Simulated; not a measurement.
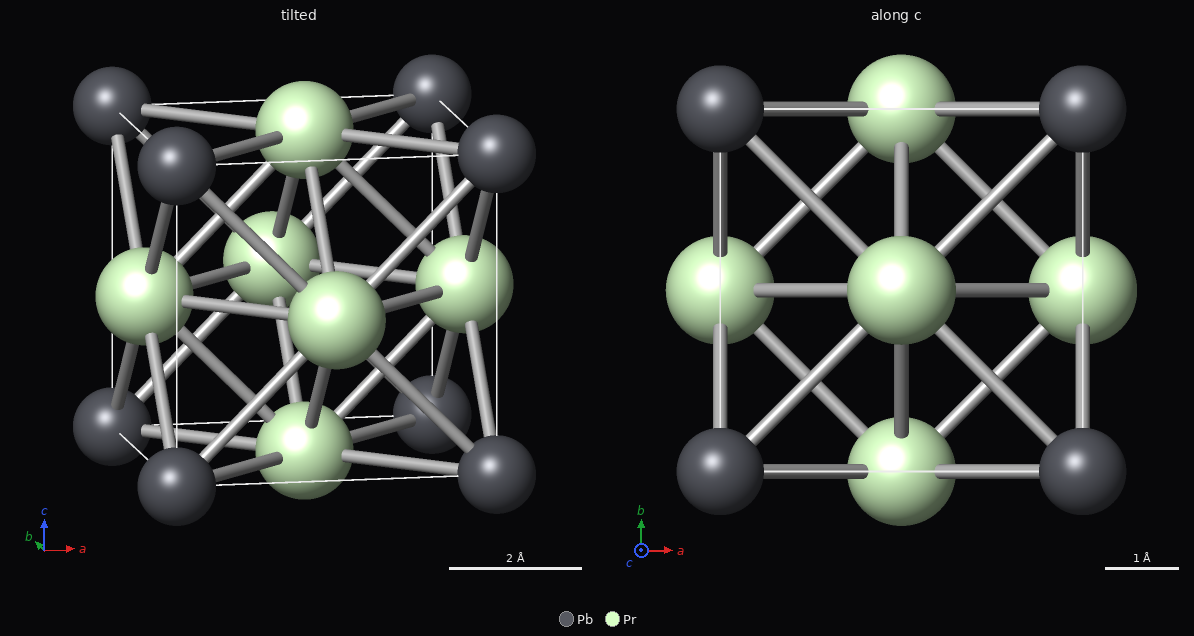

Ball-and-stick representation of a periodic structure, projected slightly off an axis and along the c axis. One conventional unit cell is outlined, and atoms on its boundary appear in each equivalent place. Cell: a = 4.975 Å, b = 4.975 Å, c = 4.975 Å, α = 90.00°, β = 90.00°, γ = 90.00°.

Formula: Pr₃Pb. Space group: Pm-3m (No. 221). Lattice: primitive cubic. Its structure type: Cu₃Au (L1₂) type. In the cell are 3 Pr, 1 Pb, which makes 1 formula unit. The coordination shell of Pb holds twelve Pr in a cuboctahedral arrangement at about 3.5 Å. Each Pr atom is coordinated by eight Pr and four Pb in a cuboctahedral arrangement (about 3.5 Å to Pr, 3.5 Å to Pb). The bonds build a three-dimensional framework.

Where the cell comes from: a structure as deposited in the Crystallography Open Database, scaled to 101.6 % of the listed volume. No relaxation was applied. It went into a calculation with the program.

Time and hardware: the run behind this (4 atoms in its input) took 17 min of wall time on one thread (processor not recorded). The program was a development build.
